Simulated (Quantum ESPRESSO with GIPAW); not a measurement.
# Reading a static ²⁹Si powder pattern: SiO₂

SiO₂ (space group P4̄n2, No. 118). GIPAW with PBEsol, as programmed for Quantum ESPRESSO, gave the shielding tensors, after the atoms had been relaxed in the given cell. The plot shows what the Si site would give in a powder that doesn't spin, from the shielding tensor alone; couplings to other nuclei are left out, and 0.46 ppm of broadening is added. No reference line is used, so all values count from the isotropic shift.

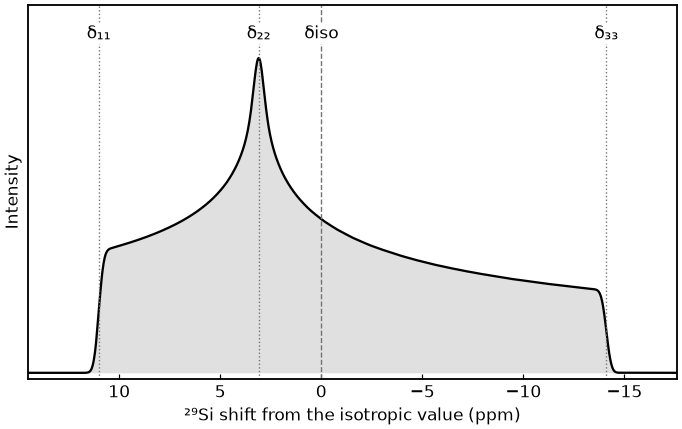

Each Si atom has four O at 1.62 to 1.63 Å, all of them bridging. The pattern's two ends give δ₁₁ = 11.0 ppm and δ₃₃ = −14.1 ppm, its peak δ₂₂ = 3.1 ppm. The span is 25.1 ppm and the skew 0.37. Fast spinning at the magic angle would gather all this into one line at zero, the mean of the three. SiO₂ normally takes another structure (P3₁21).

Unless a measurement is named, the values are calculated.

Measured cost of this study's runs, whether or not they are used above (PBEsol, SiO2, 24 atoms, k-mesh 2×2×2, cutoff 55 Ry), all on 4 MPI ranks of Arm Neoverse V1, shared host:

| program | run | wall time |
| --- | --- | --- |
| Quantum ESPRESSO's pw.x | SCF | 2.1 min |
| Quantum ESPRESSO's gipaw.x | NMR shieldings | 4.3 min |

Each time is that of one step. Some steps read the files of earlier runs, which need not all be listed here.

[This study's Quantum ESPRESSO runs used a patched development version (8.0dev).]
